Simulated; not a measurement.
# Molecular dynamics, with input and output: GaCl3

System: GaCl3.
Method: RKS r2SCAN-d3bjatm/6-31G*.

The geometry comes from this level: PBE0-D4/def2-SVP.

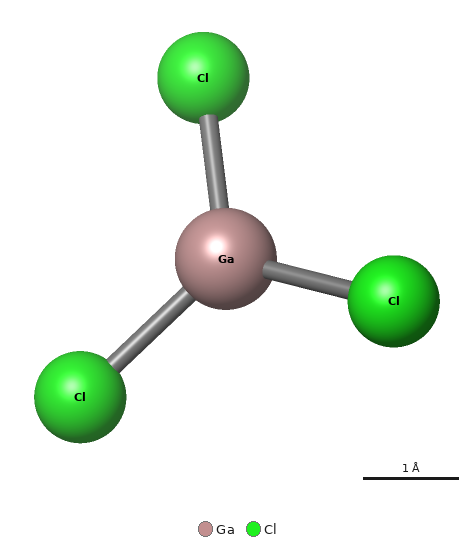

Fig. 1: The starting structure (ball-and-stick view, seen at a tilt). Sticks mark near contacts. Bond lengths as drawn: Cl–Ga 2.12 Å.

### The input
```yaml
crystal:
  periodic: [false, false, false]
  atoms:
    - {symbol: Ga, position_ang: [0.000418, -0.000203, -0.000102]}
    - {symbol: Cl, position_ang: [1.219604, -0.702679, -1.586859]}
    - {symbol: Cl, position_ang: [-1.213622, 1.717282, -0.275890]}
    - {symbol: Cl, position_ang: [-0.006390, -1.014400, 1.862841]}
basis:
  gaussian: {orbitals: "6-31G*"}
hamiltonian: {xc: {name: r2SCAN}, dispersion: d3bjatm}
md: {timestep: 0.5 fs, n_steps: 15, ensemble: nvt_nose_hoover, temperature: 300, initial_velocities: maxwell_boltzmann, seed: 624}
scf: {omitted_lower_state_checks: [starts]}
```

Run on 4 threads of Arm Neoverse V1, 23 GiB of memory available, shared host.

Command:
```bash
dft run in.yaml --threads 4 --pin off --events-out ev --progress --plain --max-ram 3916MiB
```

### Output
```
Functional definition: r2SCAN
  name "r2SCAN"
  cite "Furness, Kaplan, Ning, Perdew & Sun, J. Phys. Chem. Lett. 11, 8208 (2020) doi:10.1021/acs.jpclett.0c02405"
  cite "Furness, Kaplan, Ning, Perdew & Sun, J. Phys. Chem. Lett. 11, 9248 (2020) doi:10.1021/acs.jpclett.0c03077"
  parent r2scan
  parameter k0 = 0.174
  parameter k1 = 0.065
  parameter a1 = 4.9479
  exchange = r2scan_x(k0 = k0, k1 = k1, a1 = a1)
  correlation = r2scan_c
these checks for a lower state are left out or cut short: starts
1069 factors; their error is unknown
mean field evaluation 1: about -89937.3185 eV, gradient 3.0e1 eV
mean field evaluation 2: about -89934.8972 eV, gradient 5.0e1 eV
mean field evaluation 4: about -89938.8946 eV, gradient 6.0e-1 eV
mean field evaluation 8: about -89938.8640 eV, gradient 1.4e-3 eV
mean field -89938.86398501 eV, -3305.1922886977 hartree, gradient 1.4e-5 eV, S^2 0.000000; 0 other end points of the search recorded, 0 dependent functions left out
the calculation of the forces begins
reference -89938.86399781 eV, -3305.1922891679 hartree; 41, 41 occupied and 51, 51 virtual orbitals, 1069 factors
md step     0: t =     0.00 fs  T =   300.0 K  F+E_penalty+E_count = -89938.89855555 eV  E_kin = 0.077556 eV  conserved = -89938.82099955 eV  (23 SCF iters)
these checks for a lower state are left out or cut short: starts, cluster_reference, orbital_swaps, neighbouring_geometries, increment
1069 factors; their error is unknown
mean field evaluation 16: about -89938.8641 eV, gradient 3.5e-5 eV
mean field -89938.86411949 eV, -3305.1922936397 hartree, gradient 1.9e-5 eV, S^2 0.000000; 0 other end points of the search recorded, 0 dependent functions left out
[... from here on the field's lines of each further geometry are left out, up to the last ...]
md step     1: t =     0.50 fs  T =   300.6 K  F+E_penalty+E_count = -89938.89870479 eV  E_kin = 0.077705 eV  conserved = -89938.82099972 eV  (23 SCF iters)
md step     2: t =     1.00 fs  T =   300.5 K  F+E_penalty+E_count = -89938.89867902 eV  E_kin = 0.077679 eV  conserved = -89938.82099983 eV  (23 SCF iters)
md step     3: t =     1.50 fs  T =   299.7 K  F+E_penalty+E_count = -89938.89847689 eV  E_kin = 0.077477 eV  conserved = -89938.82099990 eV  (23 SCF iters)
md step     4: t =     2.00 fs  T =   298.2 K  F+E_penalty+E_count = -89938.89809796 eV  E_kin = 0.077098 eV  conserved = -89938.82099991 eV  (23 SCF iters)
md step     5: t =     2.50 fs  T =   296.1 K  F+E_penalty+E_count = -89938.89754271 eV  E_kin = 0.076543 eV  conserved = -89938.82099988 eV  (23 SCF iters)
md step     6: t =     3.00 fs  T =   293.3 K  F+E_penalty+E_count = -89938.89681260 eV  E_kin = 0.075813 eV  conserved = -89938.82099988 eV  (23 SCF iters)
md step     7: t =     3.50 fs  T =   289.8 K  F+E_penalty+E_count = -89938.89590981 eV  E_kin = 0.074910 eV  conserved = -89938.82099970 eV  (23 SCF iters)
md step     8: t =     4.00 fs  T =   285.6 K  F+E_penalty+E_count = -89938.89483769 eV  E_kin = 0.073839 eV  conserved = -89938.82099938 eV  (23 SCF iters)
md step     9: t =     4.50 fs  T =   280.8 K  F+E_penalty+E_count = -89938.89360072 eV  E_kin = 0.072603 eV  conserved = -89938.82099909 eV  (23 SCF iters)
md step    10: t =     5.00 fs  T =   275.4 K  F+E_penalty+E_count = -89938.89220408 eV  E_kin = 0.071207 eV  conserved = -89938.82099873 eV  (23 SCF iters)
md step    11: t =     5.50 fs  T =   269.5 K  F+E_penalty+E_count = -89938.89065405 eV  E_kin = 0.069658 eV  conserved = -89938.82099837 eV  (23 SCF iters)
md step    12: t =     6.00 fs  T =   262.9 K  F+E_penalty+E_count = -89938.88895767 eV  E_kin = 0.067964 eV  conserved = -89938.82099787 eV  (23 SCF iters)
md step    13: t =     6.50 fs  T =   255.8 K  F+E_penalty+E_count = -89938.88712309 eV  E_kin = 0.066131 eV  conserved = -89938.82099735 eV  (23 SCF iters)
md step    14: t =     7.00 fs  T =   248.2 K  F+E_penalty+E_count = -89938.88515931 eV  E_kin = 0.064170 eV  conserved = -89938.82099685 eV  (23 SCF iters)
the calculation of the forces begins
reference -89938.84830833 eV, -3305.1917125901 hartree; 41, 41 occupied and 51, 51 virtual orbitals, 1069 factors
these checks for a lower state are left out or cut short: starts
1069 factors; their error is unknown
mean field -89938.84829550 eV, -3305.1917121186 hartree, gradient 1.4e-5 eV, S^2 0.000000; 0 other end points of the search recorded, 0 dependent functions left out
the calculation of the forces begins
reference -89938.84830833 eV, -3305.1917125901 hartree; 41, 41 occupied and 51, 51 virtual orbitals, 1069 factors
md step    15: t =     7.50 fs  T =   240.2 K  F+E_penalty+E_count = -89938.88307600 eV  E_kin = 0.062090 eV  conserved = -89938.82099622 eV  (13 SCF iters)
```

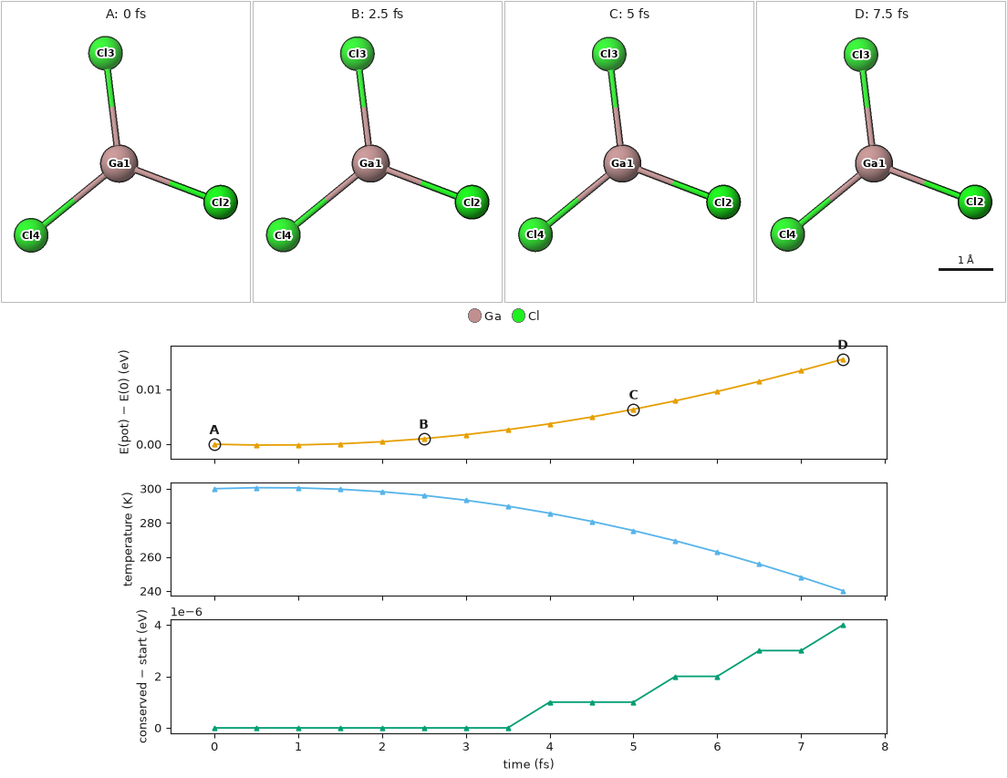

Fig. 2: Frames of the molecular dynamics (ball-and-stick, seen at a tilt) above the curves, on which the letters mark them. The trajectory kept here has 16 frames over 7.5 fs. The temperature starts at 300 K, ranges from 240 to 301 K and averages 265 K over the second half. The potential energy ends 0.015 eV above its first value. The conserved quantity stays within 4e-06 eV. After an unweighted best fit of the last frame on the first, the root-mean-square displacement is 0.02 Å.

```
Total energy: -89938.88308883 eV, -3305.1929907499 hartree
Atom 0 at     0.004956     0.005853     0.006508 Å, force     0.102238    -0.042255    -0.271387 eV/Å
Atom 1 at     1.205287    -0.701260    -1.574355 Å, force     0.140853    -0.066704    -0.169622 eV/Å
Atom 2 at    -1.203797     1.692755    -0.272853 Å, force    -0.251797     0.378346    -0.062156 eV/Å
Atom 3 at    -0.010824    -1.003202     1.834301 Å, force     0.008707    -0.269387     0.503165 eV/Å
Dipole moment:    -0.000241     0.008283     0.019719 e Å
Checks for a lower state left out: starts
```

### Trajectory as extended XYZ (Å, eV, eV/Å), 16 frames, from step=0 to step=15
```
4
Properties=species:S:1:pos:R:3:forces:R:3 step=0 time_fs=0.0 energy=-89938.89856 temperature=300.0
Ga    0.0004   -0.0002   -0.0001   -0.0054   0.0038   0.0041
Cl    1.2196   -0.7027   -1.5869   -0.0236   0.0134   0.0317
Cl   -1.2136    1.7173   -0.2759    0.0277  -0.0385   0.0055
Cl   -0.0064   -1.0144    1.8628    0.0013   0.0213  -0.0413
4
Properties=species:S:1:pos:R:3:forces:R:3 step=1 time_fs=0.5 energy=-89938.89870 temperature=300.6
Ga    0.0007    0.0002    0.0004    0.0013   0.0003  -0.0140
Cl    1.2186   -0.7026   -1.5860   -0.0128   0.0083   0.0187
Cl   -1.2129    1.7156   -0.2757    0.0096  -0.0112   0.0012
Cl   -0.0067   -1.0136    1.8609    0.0019   0.0026  -0.0058
4
Properties=species:S:1:pos:R:3:forces:R:3 step=2 time_fs=1.0 energy=-89938.89868 temperature=300.5
Ga    0.0010    0.0006    0.0008    0.0081  -0.0031  -0.0323
Cl    1.2177   -0.7025   -1.5852   -0.0020   0.0031   0.0055
Cl   -1.2122    1.7139   -0.2755   -0.0087   0.0164  -0.0031
Cl   -0.0070   -1.0128    1.8589    0.0025  -0.0163   0.0300
4
Properties=species:S:1:pos:R:3:forces:R:3 step=3 time_fs=1.5 energy=-89938.89848 temperature=299.7
Ga    0.0013    0.0010    0.0013    0.0151  -0.0065  -0.0508
Cl    1.2167   -0.7024   -1.5843    0.0089  -0.0022  -0.0077
Cl   -1.2116    1.7122   -0.2753   -0.0271   0.0441  -0.0076
Cl   -0.0073   -1.0120    1.8569    0.0031  -0.0354   0.0661
4
Properties=species:S:1:pos:R:3:forces:R:3 step=4 time_fs=2.0 energy=-89938.89810 temperature=298.2
Ga    0.0016    0.0014    0.0017    0.0222  -0.0098  -0.0694
Cl    1.2157   -0.7023   -1.5834    0.0198  -0.0075  -0.0210
Cl   -1.2109    1.7105   -0.2750   -0.0457   0.0720  -0.0120
Cl   -0.0076   -1.0113    1.8549    0.0037  -0.0547   0.1024
4
Properties=species:S:1:pos:R:3:forces:R:3 step=5 time_fs=2.5 energy=-89938.89754 temperature=296.1
Ga    0.0019    0.0018    0.0022    0.0294  -0.0131  -0.0881
Cl    1.2147   -0.7022   -1.5826    0.0308  -0.0128  -0.0344
Cl   -1.2102    1.7089   -0.2748   -0.0644   0.1000  -0.0165
Cl   -0.0079   -1.0105    1.8530    0.0043  -0.0741   0.1390
4
Properties=species:S:1:pos:R:3:forces:R:3 step=6 time_fs=3.0 energy=-89938.89681 temperature=293.3
Ga    0.0022    0.0022    0.0027    0.0367  -0.0163  -0.1068
Cl    1.2138   -0.7021   -1.5817    0.0418  -0.0181  -0.0478
Cl   -1.2095    1.7072   -0.2746   -0.0832   0.1281  -0.0211
Cl   -0.0082   -1.0097    1.8510    0.0048  -0.0937   0.1757
4
Properties=species:S:1:pos:R:3:forces:R:3 step=7 time_fs=3.5 energy=-89938.89591 temperature=289.8
Ga    0.0025    0.0026    0.0031    0.0440  -0.0195  -0.1256
Cl    1.2128   -0.7020   -1.5809    0.0528  -0.0235  -0.0613
Cl   -1.2088    1.7055   -0.2744   -0.1021   0.1563  -0.0256
Cl   -0.0085   -1.0089    1.8491    0.0053  -0.1134   0.2126
4
Properties=species:S:1:pos:R:3:forces:R:3 step=8 time_fs=4.0 energy=-89938.89484 temperature=285.6
Ga    0.0028    0.0030    0.0036    0.0514  -0.0225  -0.1444
Cl    1.2119   -0.7019   -1.5801    0.0638  -0.0288  -0.0748
Cl   -1.2082    1.7039   -0.2742   -0.1210   0.1844  -0.0302
Cl   -0.0088   -1.0082    1.8472    0.0058  -0.1330   0.2494
4
Properties=species:S:1:pos:R:3:forces:R:3 step=9 time_fs=4.5 energy=-89938.89360 temperature=280.8
Ga    0.0031    0.0035    0.0040    0.0588  -0.0256  -0.1630
Cl    1.2109   -0.7018   -1.5792    0.0749  -0.0343  -0.0884
Cl   -1.2075    1.7022   -0.2740   -0.1399   0.2126  -0.0348
Cl   -0.0091   -1.0074    1.8453    0.0063  -0.1528   0.2862
4
Properties=species:S:1:pos:R:3:forces:R:3 step=10 time_fs=5.0 energy=-89938.89220 temperature=275.4
Ga    0.0034    0.0039    0.0044    0.0662  -0.0285  -0.1816
Cl    1.2099   -0.7017   -1.5784    0.0859  -0.0397  -0.1020
Cl   -1.2069    1.7006   -0.2738   -0.1588   0.2406  -0.0394
Cl   -0.0094   -1.0067    1.8434    0.0067  -0.1724   0.3230
4
Properties=species:S:1:pos:R:3:forces:R:3 step=11 time_fs=5.5 energy=-89938.89065 temperature=269.5
Ga    0.0037    0.0043    0.0049    0.0735  -0.0314  -0.2000
Cl    1.2090   -0.7016   -1.5776    0.0970  -0.0451  -0.1155
Cl   -1.2062    1.6990   -0.2736   -0.1777   0.2686  -0.0440
Cl   -0.0097   -1.0060    1.8415    0.0071  -0.1921   0.3596
4
Properties=species:S:1:pos:R:3:forces:R:3 step=12 time_fs=6.0 energy=-89938.88896 temperature=262.9
Ga    0.0040    0.0047    0.0053    0.0809  -0.0342  -0.2183
Cl    1.2081   -0.7015   -1.5767    0.1080  -0.0505  -0.1291
Cl   -1.2056    1.6974   -0.2734   -0.1964   0.2964  -0.0486
Cl   -0.0099   -1.0053    1.8397    0.0076  -0.2116   0.3960
4
Properties=species:S:1:pos:R:3:forces:R:3 step=13 time_fs=6.5 energy=-89938.88712 temperature=255.8
Ga    0.0043    0.0051    0.0057    0.0881  -0.0370  -0.2363
Cl    1.2071   -0.7014   -1.5759    0.1190  -0.0559  -0.1426
Cl   -1.2050    1.6958   -0.2732   -0.2150   0.3240  -0.0531
Cl   -0.0102   -1.0046    1.8378    0.0080  -0.2311   0.4321
4
Properties=species:S:1:pos:R:3:forces:R:3 step=14 time_fs=7.0 energy=-89938.88516 temperature=248.2
Ga    0.0046    0.0055    0.0061    0.0952  -0.0397  -0.2540
Cl    1.2062   -0.7013   -1.5751    0.1299  -0.0613  -0.1562
Cl   -1.2044    1.6943   -0.2730   -0.2335   0.3513  -0.0577
Cl   -0.0105   -1.0039    1.8361    0.0083  -0.2503   0.4678
4
Properties=species:S:1:pos:R:3:forces:R:3 step=15 time_fs=7.5 energy=-89938.88308 temperature=240.2
Ga    0.0050    0.0059    0.0065    0.1022  -0.0423  -0.2714
Cl    1.2053   -0.7013   -1.5744    0.1409  -0.0667  -0.1696
Cl   -1.2038    1.6928   -0.2729   -0.2518   0.3783  -0.0622
Cl   -0.0108   -1.0032    1.8343    0.0087  -0.2694   0.5032
```

### Summary

| quantity | value |
| --- | --- |
| outcome | finished |
| mean temperature over the second half | 265 K |
| trajectory | 15 steps, 7.5 fs |
| ensemble | nvt_nose_hoover |
| temperature in the input | 300 K |
| time step | 0.5 fs |
| potential energy (last step) | −89938.8831 eV |
| mean-field energy (last step) | −89938.8483 eV |
| dispersion energy (last step) | −0.0348 eV |
| SCF solution under orbital rotations (last step) | stable |
| largest force (length of the vector) (last step) | 0.571 eV/Å |
| dipole moment (last step) | 0.10 D |
| wall time | 32 s (CPU time 2 min) |
| peak memory | 0.37 GiB |

### Notes

So short a trajectory is not equilibrated.
